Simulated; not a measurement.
# Collinear magnetic orders of Mn3ZnC

Wanted: the moments of Mn3ZnC and the energy of each order that was tried.

Program: an electronic-structure code. Level of theory: PBE; plane-wave spin-polarised DFT, collinear, PAW, self-consistent single point; PAW set soft_1. Results are calculated unless marked as measured.

## (1) Starting point

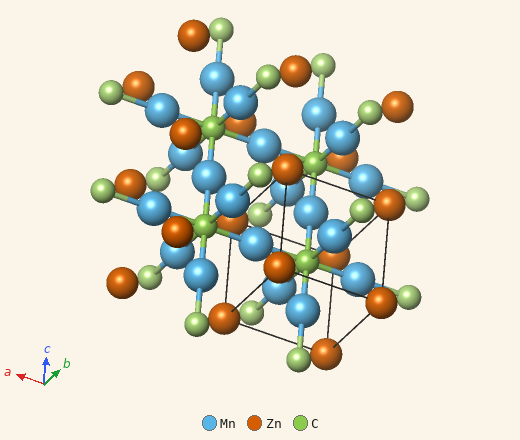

The starting structure, seen from a free direction (manganese blue, zinc orange, carbon green). 2×1×2 cells are drawn. Some periodic images of atoms are drawn too.

## (2) Order 1, typed as ferro +++

The density is converged from the given moments; the state reached depends on that start.

All moments start parallel, the simplest order.

The input, input.yaml:

```yaml
crystal:
  lattice:
    - [3.875537, 0.0, 0.0]
    - [0.0, 3.875537, 0.0]
    - [0.0, 0.0, 3.875537]
  atoms:
    - { symbol: Mn, position: [0.0, 0.5, 0.5], spin: 3.5 }
    - { symbol: Mn, position: [0.5, 0.5, 0.0], spin: 3.5 }
    - { symbol: Mn, position: [0.5, 0.0, 0.5], spin: 3.5 }
    - { symbol: Zn, position: [0.0, 0.0, 0.0] }
    - { symbol: C, position: [0.5, 0.5, 0.5] }
magnetization:
  spin_polarized: true
kpoints:
  mp_grid: { grid: [8, 8, 8] }
hamiltonian:
  xc: pbe
  pseudopotentials: { kind: paw, paw: { folder: soft_1 } }
scf:
  occupations: { method: fermi_dirac, width: 0.05 }
  lower_state_search: "off"
checkpoint:
  write: ground.run
  compress: false
  write_wavefunctions: false
  write_every: 100000
```

Launch:

```sh
$ dft run input.yaml --threads 4 --pin off --max-ram 8192MiB --backend cpu --events-out ev --progress --plain --runs-dir out
```

Numbers of over 12 decimals in the logs are rounded to 6 here.

Output:

```text
Engine: dft, aarch64-unknown-linux-gnu
Pseudopotentials: kind: paw
Pseudopotential: Mn, paw, valence charge 15, recommended cutoff 420 eV (normal), soft_1/Mn.paw
Pseudopotential: Zn, paw, valence charge 12, recommended cutoff 420 eV (normal), soft_1/Zn.paw
Pseudopotential: C, paw, valence charge 4, recommended cutoff 420 eV (normal), soft_1/C.paw
Functional definition: PBE
  parameter kappa = 0.804
  parameter beta = 0.066725
  exchange = pbe_x(kappa = kappa, mu = beta*pi^2/3)
  correlation = pbe_c(beta = beta)
Crystal: 5 atoms, lattice volume = 58.210 Å³
Basis set: ecut = 420 eV, 1141 PW (Γ)
Bands: 43, of which v1, the nominal top of the filled ones, is band 31 counted from 1 (30 counted from 0)
Symmetry: 48 space group operations
Space group: Pm-3m (ITA 221), of the structure as read, at distance tolerance 3.9e-5 Å
Magnetic group: BNS 221.92 (UNI 1594), of the structure as read, at distance tolerance 3.9e-5 Å
k-points: 35 of 512
Non-local potential: Mn, projectors of the file, l = 0: 3, l = 1: 2, l = 2: 3, l = 3: 1
Non-local potential: Zn, projectors of the file, l = 0: 2, l = 1: 2, l = 2: 3, l = 3: 1
Non-local potential: C, projectors of the file, l = 0: 2, l = 1: 2, l = 2: 1
PAW form: soft (Blöchl's): semilocal exchange-correlation on the pseudo side does not see the compensation charge
PAW one-centre angular grid: Mn, 590 points (default); XC on 64 Gauss nodes
PAW one-centre angular grid: Zn, 590 points (default); XC on 64 Gauss nodes
PAW one-centre angular grid: C, 110 points (default); XC on 64 Gauss nodes
Initial density: superposition of atomic densities (chi_scale 0.1, normalization cell, long waves kept (reshape's long-wave potential 0.01 eV rms))
Starting moments: Σ|m| = 10.5 μB on 3 of 5 sites
Initial wavefunctions: pseudopotential atomic-orbital guess
Functional: x = pbe(κ = 0.804, μ = 0.219515), c = pbe(β = 0.066725)
SCF iter   1: F=—  HF=-15267.664075 eV  |F-HF|=—  |Δ(HF+E_count)|=         —  Δρ=6.36e-2 (↑3.87e-2 ↓6.36e-2)  dr2=7.13e0  dr2_m=5.21e-1  M=8.567 μB ∫|m|=9.110 μB  β_m=0.30  ethr=3.10e-3  ⟨swp⟩=6.6  Hψ=11473  notcnv=0  defer=2
preconditioner: auto → Kerker (q_TF=auto, 2.750 Å⁻¹)  [metal: Δε(μ)=0.004 eV  Ē_g=8.316 eV  σ=0.050 eV  W_gap=0.02  n_scr=18 (ndim 8)  ℏωp=29.6 eV  f_vac=0.000  D(μ)=4.99/eV (n_scr^D=56)]
spin=Collinear: Kerker preconditioning applied to the charge; magnetization (m = ρ↑ − ρ↓) channel mixes plain (no charge-response kernel on spin).
SCF iter   2: F=—  HF=-15266.871396 eV  |F-HF|=—  |Δ(HF+E_count)|=   7.93e-1  Δρ=4.81e-2 (↑3.31e-2 ↓4.81e-2)  dr2=2.57e0  dr2_m=6.58e-1  M=8.219 μB ∫|m|=8.894 μB  β_m=0.30  ethr=3.10e-3  ⟨swp⟩=2.0  Hψ=5300  notcnv=0  defer=238
Mixer restart at iter 2: flushing history
spin-set hold released at iteration 2 (the charge has settled, or the pull on large starting moments outlasts its swing): the magnetisation degrees of freedom join the quasi-Newton model from the next iteration; the mixer history was flushed
SCF iter   3: F=—  HF=-15266.683281 eV  |F-HF|=—  |Δ(HF+E_count)|=   1.88e-1  Δρ=4.19e-2 (↑3.11e-2 ↓4.19e-2)  dr2=1.27e0  dr2_m=6.11e-1  M=7.820 μB ∫|m|=8.591 μB  β_m=0.45  ethr=3.10e-3  ⟨swp⟩=1.9  Hψ=3885  notcnv=0  defer=242
SCF iter   4: F=—  HF=-15266.634839 eV  |F-HF|=—  |Δ(HF+E_count)|=   4.84e-2  Δρ=1.48e-2 (↑1.48e-2 ↓1.46e-2)  dr2=1.68e-1  dr2_m=1.02e-1  M=7.142 μB ∫|m|=7.995 μB  β_m=0.64  ethr=2.08e-3  ⟨swp⟩=2.1  Hψ=4007  notcnv=0  defer=242
SCF iter   5: F=—  HF=-15266.622425 eV  |F-HF|=—  |Δ(HF+E_count)|=   1.24e-2  Δρ=4.85e-3 (↑4.11e-3 ↓4.85e-3)  dr2=1.51e-2  dr2_m=3.12e-3  M=6.939 μB ∫|m|=7.750 μB  β_m=0.68  ethr=2.76e-4  ⟨swp⟩=2.9  Hψ=5480  notcnv=0  defer=237
SCF iter   6: F=—  HF=-15266.622571 eV  |F-HF|=—  |Δ(HF+E_count)|=   1.46e-4  Δρ=1.38e-3 (↑1.38e-3 ↓1.22e-3)  dr2=3.04e-3  dr2_m=3.03e-4  M=6.960 μB ∫|m|=7.761 μB  β_m=0.71  ethr=2.47e-5  ⟨swp⟩=2.0  Hψ=4991  notcnv=0  defer=238
SCF iter   7: F=—  HF=-15266.621474 eV  |F-HF|=—  |Δ(HF+E_count)|=   1.10e-3  Δρ=1.00e-3 (↑1.00e-3 ↓4.58e-4)  dr2=8.07e-4  dr2_m=1.30e-4  M=6.965 μB ∫|m|=7.758 μB  β_m=0.71  ethr=4.98e-6  ⟨swp⟩=2.0  Hψ=3427  notcnv=0  defer=238
SCF iter   8: F=—  HF=-15266.621354 eV  |F-HF|=—  |Δ(HF+E_count)|=   1.20e-4  Δρ=5.31e-4 (↑3.22e-4 ↓5.31e-4)  dr2=4.30e-4  dr2_m=9.59e-6  M=6.965 μB ∫|m|=7.754 μB  β_m=0.62  ethr=1.32e-6  ⟨swp⟩=2.6  Hψ=4955  notcnv=0  defer=238
SCF iter   9: F=—  HF=-15266.621293 eV  |F-HF|=—  |Δ(HF+E_count)|=   6.17e-5  Δρ=1.66e-4 (↑1.01e-4 ↓1.66e-4)  dr2=4.31e-5  dr2_m=1.68e-6  M=6.961 μB ∫|m|=7.749 μB  β_m=0.81  ethr=7.05e-7  ⟨swp⟩=2.0  Hψ=3250  notcnv=0  defer=238
SCF iter  10: F=—  HF=-15266.621286 eV  |F-HF|=—  |Δ(HF+E_count)|=   6.12e-6  Δρ=3.52e-5 (↑3.33e-5 ↓3.52e-5)  dr2=1.54e-6  dr2_m=7.70e-8  M=6.959 μB ∫|m|=7.746 μB  β_m=0.91  ethr=7.07e-8  ⟨swp⟩=2.1  Hψ=3506  notcnv=0  defer=238
SCF iter  11: F=-15266.621286 eV  HF=-15266.621286 eV  |F-HF|=2.28e-9  |Δ(HF+E_count)|=   6.47e-8  Δρ=5.50e-6 (↑4.16e-6 ↓5.50e-6)  dr2=3.86e-8  dr2_m=3.78e-9  M=6.959 μB ∫|m|=7.746 μB  ethr=1.64e-10  ⟨swp⟩=2.0  Hψ=8851  notcnv=0
SCF 1 converged in 11 iterations: F = -15266.621286 eV  dr2 = 3.86e-8
  greatest PAW one-centre occupation: 1.001 electrons in one spin orbital (limit 2), on the Mn atom at site 0 (counted from 0), in its partial waves of l = 1
SCF converged after 11 iterations
Magnetization: 6.9587 μB (33.9793 up, 27.0207 down)
Absolute magnetization: 7.7564 μB (∫|ρ↑−ρ↓|, with the PAW one-centre terms)
Spin contamination: 0.1513 ħ² per cell (⟨S²⟩ above its minimum at these occupations)
Per-site moments (μB) at R_I (Å): [(2.098399, 0.79932950625), (2.098399, 0.79932950625), (2.098399, 0.79932950625), (-0.078394, 1.130423), (-0.173569, 0.79932950625)]
Free energy (F): -15266.621286 eV
Harris-Foulkes:  -15266.621286 eV  (|F-HF|=2.28e-9)
Internal energy: -15266.600648 eV  (E = F + TS)
E sigma→0 (E₀):  -15266.610967 eV
Entropy (-TS):   -0.020639 eV (-4.128 meV/atom)
Fermi energy:    15.119048 eV
--- Per-component energies (eV) ---
  E_band       = -576.535973
  E_kinetic    = 1192.425506
  E_local      = -8026.839495  (includes V_loc(G=0)·N_el)
  E_nonlocal   = 2214.742779
  E_hartree    = 3023.970636
  E_xc         = -454.895002
  E_vxc        = -530.441477  (∫ρ·V_xc dr)
  E_paw        = -5977.810015  (= ΣΔE_a)
  E_vpaw       = -1474.356588  (= ΣTr[D̂ρ^β])
  E_aug_tail   = 0.000114  (compensation charges beyond the density's cutoff)
  E_ewald      = -7238.195171
  E_smearing   = -0.020639  (= −TS)
  E_closure    = 0.000000  (closes the sum)
  Σ components = -15266.621286   (vs F -15266.621286, Δ=0.00e0)
```

It took 2.4 s on 4 threads of Arm Neoverse V2, shared host; peak memory 0.42 GiB.

Site moment by atom:

```tsv
atom	site moment (μB)
Mn1	2.10
Mn2	2.10
Mn3	2.10
Zn4	-0.08
C5	-0.17
```

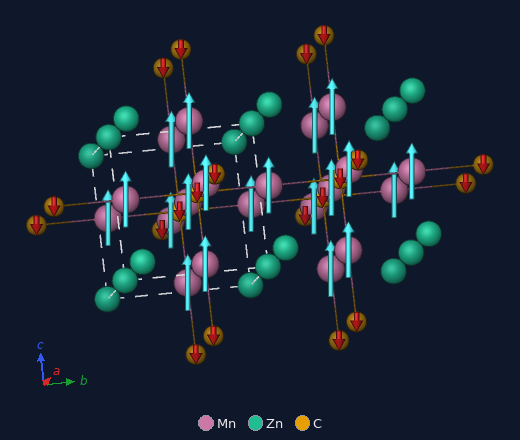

Site moment as arrows, the longest 2.10 μB. Up and down stand for the sign. Arrows give size and sign along the axis of quantisation, drawn up and down the page. Each arrow also spans its atom, so small moments look longer than they are. The two directions have two colours. 2×2×1 cells are drawn. Some periodic images of atoms are drawn too.

The run ends ferromagnetic, with moments up to 2.10 μB.

## (3) Order 2, typed as antiferro q=(0,0,1/2) +−+−+−

Wavevectors q are in fractions of the reciprocal vectors of the first cell as typed.

Opposed moments come next; the k mesh has the same density, so that energies compare.

This order needs a doubled cell of 10 atoms.

input.yaml, the sections that differ from step 2:

```yaml
crystal:
  lattice:
    - [3.875537, 0.0, 0.0]
    - [0.0, 3.875537, 0.0]
    - [0.0, 0.0, 7.751074]
  atoms:
    - { symbol: Mn, position: [0.0, 0.5, 0.25], spin: 3.5 }
    - { symbol: Mn, position: [0.0, 0.5, 0.75], spin: -3.5 }
    - { symbol: Mn, position: [0.5, 0.5, 0.0], spin: 3.5 }
    - { symbol: Mn, position: [0.5, 0.5, 0.5], spin: -3.5 }
    - { symbol: Mn, position: [0.5, 0.0, 0.25], spin: 3.5 }
    - { symbol: Mn, position: [0.5, 0.0, 0.75], spin: -3.5 }
    - { symbol: Zn, position: [0.0, 0.0, 0.0] }
    - { symbol: Zn, position: [0.0, 0.0, 0.5] }
    - { symbol: C, position: [0.5, 0.5, 0.25] }
    - { symbol: C, position: [0.5, 0.5, 0.75] }
kpoints:
  mp_grid: { grid: [8, 8, 4] }
# magnetization, hamiltonian, scf, checkpoint: as in step 2
```

Output:

```text
[...]
Crystal: 10 atoms, lattice volume = 116.419 Å³
Basis set: ecut = 420 eV, 2281 PW (Γ)
Bands: 86, of which v1, the nominal top of the filled ones, is band 61 counted from 1 (60 counted from 0)
Symmetry: 8 space group operations
[...]
k-points: 45 of 256 (time reversal used)
[...]
Starting moments: Σ|m| = 21 μB on 6 of 10 sites
Starting magnetic order: antiferromagnet; a translation exchanges its spin sublattices: spin-degenerate at every k-point
[...]
SCF iter   1: F=—  HF=-30535.396939 eV  |F-HF|=—  |Δ(HF+E_count)|=         —  Δρ=5.17e-2 (↑5.17e-2 ↓5.17e-2)  dr2=1.51e1  dr2_m=8.57e-1  M=0.000 μB ∫|m|=18.391 μB  β_m=0.30  ethr=3.10e-3  ⟨swp⟩=6.0  Hψ=13923  notcnv=0  defer=62
[...]
SCF iter  23: F=-30532.939571 eV  HF=-30532.939571 eV  |F-HF|=1.56e-8  |Δ(HF+E_count)|=   4.89e-8  Δρ=2.25e-6 (↑2.25e-6 ↓2.25e-6)  dr2=1.77e-8  dr2_m=3.53e-10  M=0.000 μB ∫|m|=13.594 μB  ethr=3.01e-11  ⟨swp⟩=1.0  Hψ=10203  notcnv=0
SCF 1 converged in 23 iterations: F = -30532.939571 eV  dr2 = 1.77e-8
[...]
SCF converged after 23 iterations
an eigenvalue changed by more than its tolerance at an iteration that met the thresholds in force, so the SCF went on 2 times, its first undamped step at iteration 20: the last check found none over its tolerance
Magnetization: 0.0000 μB (61.0000 up, 61.0000 down)
Absolute magnetization: 13.6015 μB (∫|ρ↑−ρ↓|, with the PAW one-centre terms)
[...]
Per-site moments (μB) at R_I (Å): [(1.840839, 0.79932950625), (-1.840839, 0.79932950625), (1.882035, 0.799330), (-1.882035, 0.79932950625), (1.840839, 0.79932950625), (-1.840839, 0.79932950625), (-0.020672, 1.130423), (0.020672, 1.130423), (-0.086341, 0.79932950625), (0.086341, 0.799330)]
Free energy (F): -30532.939571 eV
[...]
Internal energy: -30532.857349 eV  (E = F + TS)
E sigma→0 (E₀):  -30532.898460 eV
Entropy (-TS):   -0.082222 eV (-8.222 meV/atom)
Fermi energy:    15.042611 eV
[...]
```

Wall time 24 s (4 threads); peak memory 0.82 GiB; 96 s of CPU time.

Site moment by atom:

```tsv
atom	site moment (μB)
Mn1	1.84
Mn2	-1.84
Mn3	1.88
Mn4	-1.88
Mn5	1.84
Mn6	-1.84
Zn7	-0.02
Zn8	0.02
C9	-0.09
C10	0.09
```

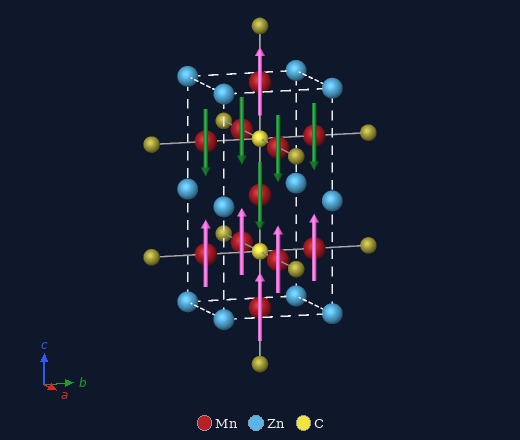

Site moment as arrows, the longest 1.88 μB. Up and down stand for the sign. Arrows give size and sign along the axis of quantisation, drawn up and down the page. The two directions have two colours. Some periodic images of atoms are drawn too.

The run ends antiferromagnetic, with moments up to 1.88 μB, 30.3 meV an atom above the first run in free energy.

## (4) Run 3 (antiferro q=(0,1/2,1/2) +−+−+−)

The density is converged from the given moments; the state reached depends on that start.

The cell is doubled to 10 atoms to hold this order.

This run holds the same structure in another cell (b 3.876 → 7.751 Å, c 7.751 → 5.481 Å, α 90.0 → 45.0°).

input.yaml, the sections that differ from step 3:

```yaml
crystal:
  lattice:
    - [3.875537, 0.0, 0.0]
    - [0.0, 7.751074, 0.0]
    - [0.0, 3.875537, 3.875537]
  atoms:
    - { symbol: Mn, position: [0.0, 0.0, 0.5], spin: 3.5 }
    - { symbol: Mn, position: [0.0, 0.5, 0.5], spin: -3.5 }
    - { symbol: Mn, position: [0.5, 0.25, 0.0], spin: 3.5 }
    - { symbol: Mn, position: [0.5, 0.75, 0.0], spin: -3.5 }
    - { symbol: Mn, position: [0.5, 0.75, 0.5], spin: 3.5 }
    - { symbol: Mn, position: [0.5, 0.25, 0.5], spin: -3.5 }
    - { symbol: Zn, position: [0.0, 0.0, 0.0] }
    - { symbol: Zn, position: [0.0, 0.5, 0.0] }
    - { symbol: C, position: [0.5, 0.0, 0.5] }
    - { symbol: C, position: [0.5, 0.5, 0.5] }
kpoints:
  mp_grid: { grid: [8, 4, 8] }
# magnetization, hamiltonian, scf, checkpoint: as in step 3
```

Output:

```text
[...]
Crystal: 10 atoms, lattice volume = 116.419 Å³
Basis set: ecut = 420 eV, 2273 PW (Γ)
Bands: 86, of which v1, the nominal top of the filled ones, is band 61 counted from 1 (60 counted from 0)
Symmetry: 4 space group operations
[...]
k-points: 65 of 256 (time reversal used)
[...]
Starting moments: Σ|m| = 21 μB on 6 of 10 sites
[...]
Free energy (F): -30532.996714 eV
[...]
Internal energy: -30532.928770 eV  (E = F + TS)
E sigma→0 (E₀):  -30532.962742 eV
Entropy (-TS):   -0.067944 eV (-6.794 meV/atom)
Fermi energy:    15.042474 eV
[...]
[key lines of the parts left out:]
SCF converged after 16 iterations
Magnetization: 0.0000 μB (61.0000 up, 61.0000 down)
```

Run time: 24 s. Hardware: 4 threads; peak memory 0.99 GiB.

Site moment by atom:

```tsv
atom	site moment (μB)
Mn1	2.24
Mn2	-2.24
Mn3	1.78
Mn4	-1.78
Mn5	1.78
Mn6	-1.78
Zn7	0.00
Zn8	0.00
C9	-0.04
C10	0.04
```

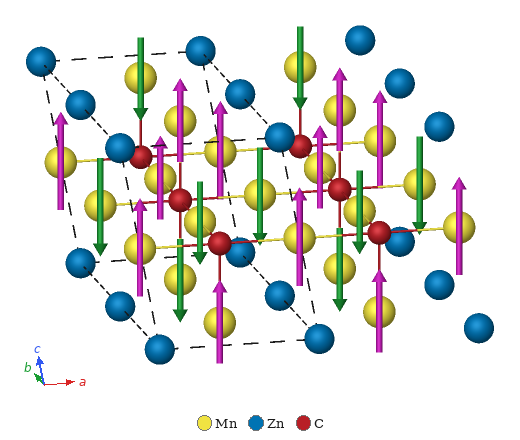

Site moment as arrows, the longest 2.24 μB. Up and down stand for the sign. Arrows give size and sign along the axis of quantisation, drawn up and down the page. The two directions have two colours. 2×1×1 cells are drawn. Some periodic images of atoms are drawn too.

The run ends antiferromagnetic, with moments up to 2.24 μB, 24.6 meV an atom above the first run in free energy.

## (5) Order 4, typed as antiferro q=(0,0,1/2) +−+−−+

This order needs a doubled cell of 10 atoms.

input.yaml, the sections that differ from step 4:

```yaml
crystal:
  lattice:
    - [3.875537, 0.0, 0.0]
    - [0.0, 3.875537, 0.0]
    - [0.0, 0.0, 7.751074]
  atoms:
    - { symbol: Mn, position: [0.0, 0.5, 0.25], spin: 3.5 }
    - { symbol: Mn, position: [0.0, 0.5, 0.75], spin: -3.5 }
    - { symbol: Mn, position: [0.5, 0.5, 0.0], spin: 3.5 }
    - { symbol: Mn, position: [0.5, 0.5, 0.5], spin: -3.5 }
    - { symbol: Mn, position: [0.5, 0.0, 0.25], spin: -3.5 }
    - { symbol: Mn, position: [0.5, 0.0, 0.75], spin: 3.5 }
    - { symbol: Zn, position: [0.0, 0.0, 0.0] }
    - { symbol: Zn, position: [0.0, 0.0, 0.5] }
    - { symbol: C, position: [0.5, 0.5, 0.25] }
    - { symbol: C, position: [0.5, 0.5, 0.75] }
kpoints:
  mp_grid: { grid: [8, 8, 4] }
# magnetization, hamiltonian, scf, checkpoint: as in step 4
```

Output:

```text
[...]
Crystal: 10 atoms, lattice volume = 116.419 Å³
Basis set: ecut = 420 eV, 2281 PW (Γ)
Bands: 86, of which v1, the nominal top of the filled ones, is band 61 counted from 1 (60 counted from 0)
Symmetry: 8 space group operations
[...]
k-points: 45 of 256 (time reversal used)
[...]
Starting moments: Σ|m| = 21 μB on 6 of 10 sites
[...]
Free energy (F): -30532.992002 eV
[...]
Internal energy: -30532.927233 eV  (E = F + TS)
E sigma→0 (E₀):  -30532.959618 eV
Entropy (-TS):   -0.064769 eV (-6.477 meV/atom)
Fermi energy:    15.068900 eV
[...]
[key lines of the parts left out:]
SCF converged after 18 iterations
Magnetization: 0.0000 μB (61.0000 up, 61.0000 down)
```

The job ended after 16 s (4 threads; peak memory 0.82 GiB; 61 s of CPU time).

The run ends antiferromagnetic, with moments up to 2.10 μB, 25.1 meV an atom above the first run in free energy.

[end of part 1 of 2]

[Logs and program files are shortened in this print: banners, set-up blocks, solver, clock and traceback lines can be left out without a mark of their own.]

[Logs are printed without paths, hosts, clocks, repeated set-up lines and the standing remarks that a program may print on its own settings, such as how far it seeks lower states.]

[Hosts, paths, dates, database ids (printed as entryN), source tags and the programs' standing remarks are cut or masked in the printed files.]

[Where a cell is said to come from a database of computed structures, the database is the Materials Project.]
